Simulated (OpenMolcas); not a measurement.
# Cu²⁺: multiconfigurational calculation

Cu²⁺, among 3 point charges of −1.25 e at 1.81 Å, trigonal planar (D3h), whose field is part of the energies. Computed at this level: state-averaged SS-CASPT2, IPEA shift 0.25, imaginary shift 0.1 hartree, closed shells 3s 3p correlated, active space 9 electrons in the shell 3d, basis ANO-RCC-VDZP, DKH2 scalar Hamiltonian, spin-orbit coupling by RASSI with atomic mean-field integrals (OpenMolcas).

**Input file**
```
&GATEWAY
Coord
1

Cu 0.0 0.0 0.0
Basis=ANO-RCC-VDZP
Group=NoSym
NoMove
AngMom=0.0 0.0 0.0
AMFI
XField
3 Angstrom 0
1.810000 0.000000 0.000000 -1.250000
-0.905000 1.567506 0.000000 -1.250000
-0.905000 -1.567506 0.000000 -1.250000
&SEWARD
&RASSCF
FileOrb=start.orb
Symmetry=1
Spin=2
nActEl=9 0 0
Inactive=9
Ras2=5
CIRoot=5 5 1
SDav=5
CIMx=300
Iter=120 100
PrWF=0.3
OrbListing=Nothing
MaxOrb=0
>>> COPY $Project.JobIph JOB001
&RASSI
NrOfJobIphs=1 5
1 2 3 4 5
IphNames
JOB001
EJob
SpinOrbit
DIPRint=1.0
SOCoupling=1000.0
Subsets=2
Property=9
'ANGMOM' 1 'ANGMOM' 2 'ANGMOM' 3 'MLTPL  1' 1 'MLTPL  1' 2 'MLTPL  1' 3
'AMFI' 1 'AMFI' 2 'AMFI' 3
SOProperty=3
'ANGMOM' 1 'ANGMOM' 2 'ANGMOM' 3
>>> COPY JOB001 $Project.JobIph
&CASPT2
Multistate=5 1 2 3 4 5
NoMult
Frozen=5
IPEA=0.25
Imaginary=0.1
MaxIter=60
WThr=0.0 0.3 0.05
PrWF=0.5
NoMix
```

The file start.orb holds starting orbitals from an earlier step. A driver script formed the levels outside the program, from RASSI's spin-orbit matrix and the CASPT2 energies (for multi-state variants, the effective Hamiltonian), averaged over the components of each term or state. The log and the time are those of the CASPT2 step.

Hardware: 1 CPU thread, shared host.

**Output (extracts)**
```
--- CASPT2 ---
Orbital specifications:
      -----------------------

      Symmetry species                           1
                                                 a
      Frozen orbitals                            5
      Inactive orbitals                          4
      Active orbitals                            5
      Secondary orbitals                        20
      Deleted orbitals                           0
      Number of basis functions                 34
Type of calculation                        SS-CASPT2
      Fock operator                              state-specific
      IPEA shift                                 0.25
      Real shift                                 0.00
      Imaginary shift                            0.10
      The input orbitals will be transformed to quasi-canonical
Reference energy:       -1654.4285013638
      E2 (Non-variational):      -0.5289542664
      Shift correction:          -0.0001259513
      E2 (Variational):          -0.5290802177
      Total energy:           -1654.9575815815
      Residual norm:              0.0000000575
      Reference weight:           0.93095
      Contributions to the CASPT2 correlation energy
      Active & Virtual Only:         -0.3041336877
      One Inactive Excited:          -0.1753899301
      Two Inactive Excited:          -0.0494306486
Reference energy:       -1654.4285013636
      E2 (Non-variational):      -0.5287176991
      Shift correction:          -0.0001257409
      E2 (Variational):          -0.5288434400
      Total energy:           -1654.9573448036
      Residual norm:              0.0000000564
      Reference weight:           0.93101
      Contributions to the CASPT2 correlation energy
      Active & Virtual Only:         -0.3040798869
      One Inactive Excited:          -0.1752263115
      Two Inactive Excited:          -0.0494115008
::    CASPT2 Root  1     Total energy:  -1654.95758158
::    CASPT2 Root  2     Total energy:  -1654.95734480
::    CASPT2 Root  3     Total energy:  -1654.92915042
::    CASPT2 Root  4     Total energy:  -1654.92915036
::    CASPT2 Root  5     Total energy:  -1654.92181052
```

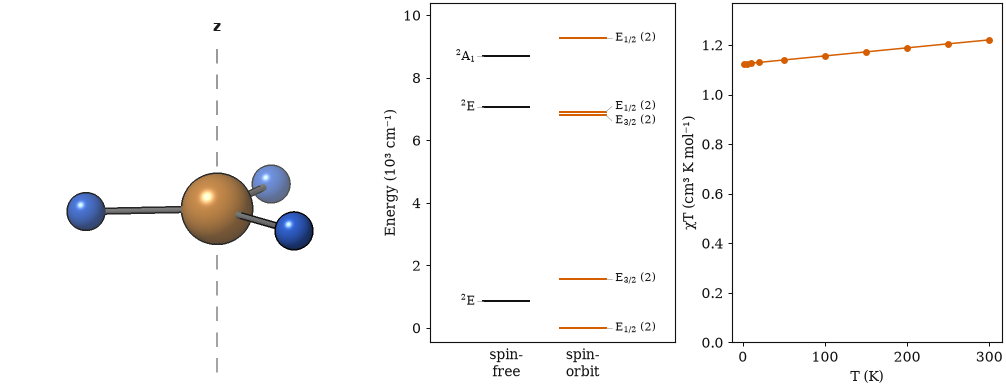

Fig. 1: Cu²⁺ (3d⁹) among 3 point charges of −1.25 e at 1.81 Å, arranged as: trigonal planar (D3h), with its levels and susceptibility. Labels give the representation in O, Td, D4 or D3 as the site allows (double group for half-integer spin) where it could be assigned and, in brackets, the degeneracy; spin-free states, where drawn, share the zero of the spin-orbit levels. Powder susceptibility by Van Vleck's formula. The ground level is E₁/₂, a Kramers doublet, 100 % from states of spin multiplicity 2. Its principal g values are 0.00, 0.00 and 5.99, easy-axis. The next level lies at 1,580 cm⁻¹ (E₃/₂). The lowest spin-free state is ²E, from the free-ion D term; of the same spin there follow at 6,210 cm⁻¹ (²E) and 7,820 cm⁻¹ (²A₁) above it. χT is 1.12 cm³ K mol⁻¹ at 2 K and 1.22 at 300 K, an effective moment of 3.12 μB.

**Summary**

| quantity | value |
| --- | --- |
| outcome | converged |
| energy of the lowest spin-free term | −1654.95746 hartree |
| energy of the lowest spin-orbit level | −1654.96139 hartree |
| CASPT2 correlation energy | −0.5290 hartree |
| largest spread among components of a term | 52.0 cm⁻¹ |
| lowest reference weight | 0.931 |
| wall time | 0.67 s |

**Notes**

The components of ²E, which symmetry makes degenerate, are split by 52 cm⁻¹ in CASPT2. This is an artefact; the levels of such states rest on averages and are uncertain by about as much. Limits: point charges lack covalency, field too small at true ligand charges.
